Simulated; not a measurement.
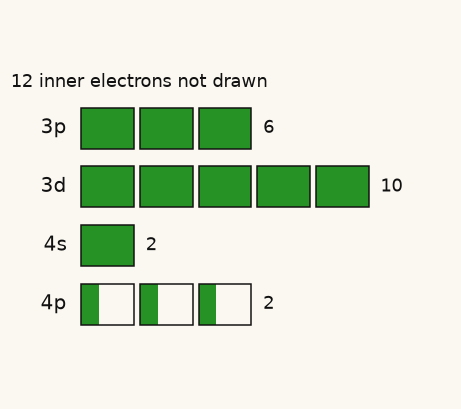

**Figure 1.** The outer shells as the input fills them: a box for each of the 2l + 1 orbitals, shaded by the share of the shell that is filled, with the electron count at the right.

Atomic calculation for Se²⁺

- system: Se²⁺ (Z = 34, 32 electrons) in the configuration [Ar] 3d10 4s2 4p2 (open shells shared over both j by 2j + 1).
- method: Dirac Kohn-Sham, PBE, spin-unpolarised, spherical densities, finite nucleus (the in-house radial solver)

**Input file**
```
Z 34
configuration [Ar] 3d10 4s2 4p2
relativity Dirac
functional pbe,pbe
spin unpolarised
j_filling average
nucleus finite rms 4.14 fm
c 137.035999084
```

Energies in input and log are in hartree, lengths in bohr (the nuclear radius in fm).

**Log**
```
1s1/2   1   2.0000        -460.24612534
2s1/2   1   2.0000         -59.87717808
2p1/2   1   2.0000         -53.80290759
2p3/2   1   4.0000         -52.26806963
3s1/2   1   2.0000          -8.67930979
3p1/2   1   2.0000          -6.60159890
3p3/2   1   4.0000          -6.38564203
3d3/2   1   4.0000          -2.80511942
3d5/2   1   6.0000          -2.77213880
4s1/2   1   2.0000          -1.38280495
4p1/2   1   0.6667          -0.94845935
4p3/2   1   1.3333          -0.92953699
Etot -2428.9467265799276
Ekin 2487.205276727889
Encl -5838.595458301135
Eh 1009.7082846639372
Exc -87.26482967061888
err 1.043335227494293e-09
it 15
```

**Slater integrals of the outer shells (hartree)**

| integral | value |
| --- | --- |
| F0(4p3/2,4p3/2) | 0.4514 |
| F2(4p3/2,4p3/2) | 0.2383 |
| F0(4p3/2,4p1/2) | 0.4548 |
| F2(4p3/2,4p1/2) | 0.2400 |
| G0(4p3/2,4p1/2) | 0.4544 |
| G2(4p3/2,4p1/2) | 0.2399 |
| F0(4p3/2,4s1/2) | 0.4862 |
| G1(4p3/2,4s1/2) | 0.3231 |
| F0(4p3/2,3d5/2) | 0.5851 |
| F2(4p3/2,3d5/2) | 0.1225 |
| G1(4p3/2,3d5/2) | 0.0427 |
| G3(4p3/2,3d5/2) | 0.0387 |
| F0(4p1/2,4p1/2) | 0.4583 |
| F2(4p1/2,4p1/2) | 0.2418 |

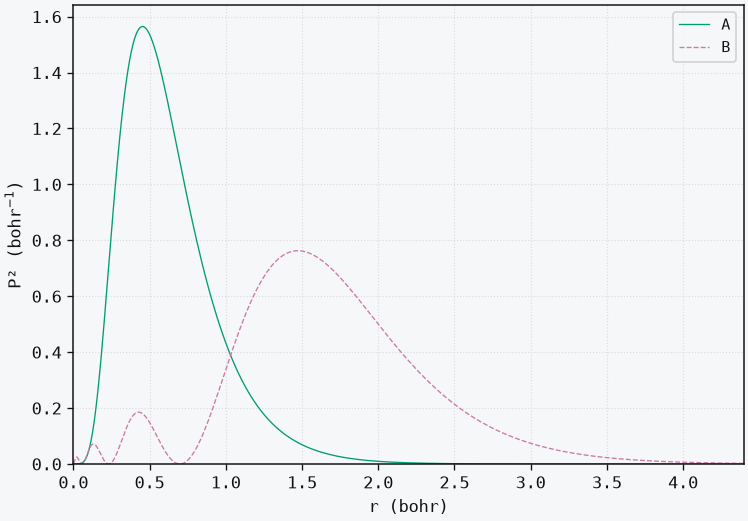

**Figure 2.** The radial probability densities P² (large components) of 3d5/2 and 4s. A is 3d5/2; B is 4s. 3d5/2: outer maximum at 0.454 bohr, ⟨r⟩ = 0.630 bohr, 0 nodes, eigenvalue −75.4 eV; 4s: outer maximum at 1.47 bohr, ⟨r⟩ = 1.69 bohr, 3 nodes, eigenvalue −37.6 eV.

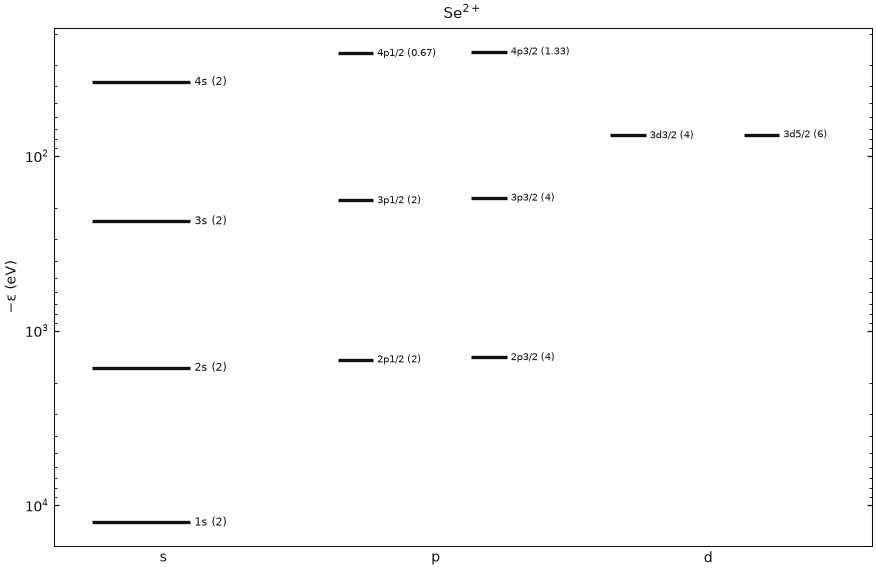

**Figure 3.** All occupied levels, on a logarithmic scale of binding energy, are drawn (occupations in brackets, the lower j at the left of each column). The highest occupied level is 4p3/2 at −25.3 eV. The highest 5 occupied levels, from the top down, are 4p3/2 (−25.3 eV), 4p1/2 (−25.8 eV), 4s (−37.6 eV), 3d5/2 (−75.4 eV), 3d3/2 (−76.3 eV). Spin-orbit splittings: 4p 0.515 eV, 3d 0.897 eV, 3p 5.88 eV, 2p 41.8 eV. The measured ionisation energy (NIST) is 31.7 eV; minus the highest level, 25.3 eV, lies 20 % below it, as is usual for a semilocal functional, whose potential decays too fast.

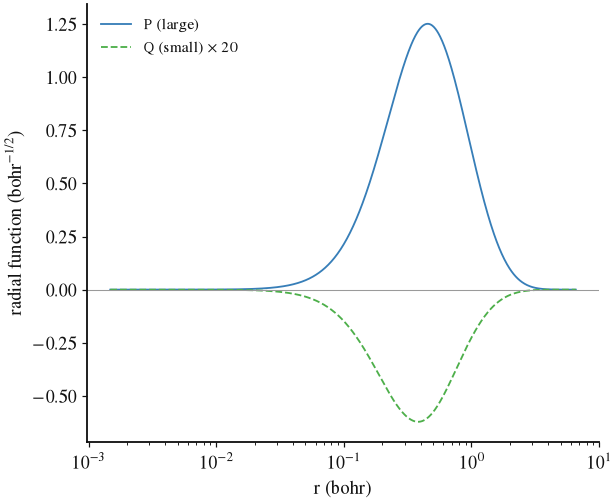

**Figure 4.** The large and small radial components of one occupied spinor. It is 3d5/2. The spinor has κ = −3: the large component has l = 2 and 0 radial nodes, the small one has l = 3. The small component carries 0.051 % of the norm; ⟨r⟩ = 0.630 bohr and the eigenvalue is −75.4 eV. The nodes of P give n − l − 1 and its extent picks the shell; Q has as many nodes as P for κ < 0 and one more for κ > 0.

**Results in brief**

| quantity | value |
| --- | --- |
| outcome | converged |
| total energy | −2428.9467 hartree |
| kinetic energy | 2487.2053 hartree |
| electron–nucleus energy | −5838.5955 hartree |
| Hartree energy | 1009.7083 hartree |
| exchange–correlation energy | −87.264830 hartree |
| radius at density 0.001 e/bohr³ | 3.58 bohr |
| SCF iterations | 15 |
| hardware | 1 CPU thread, shared host |

Timing: the run behind this took 0.19 s of wall time on one thread (processor not recorded).
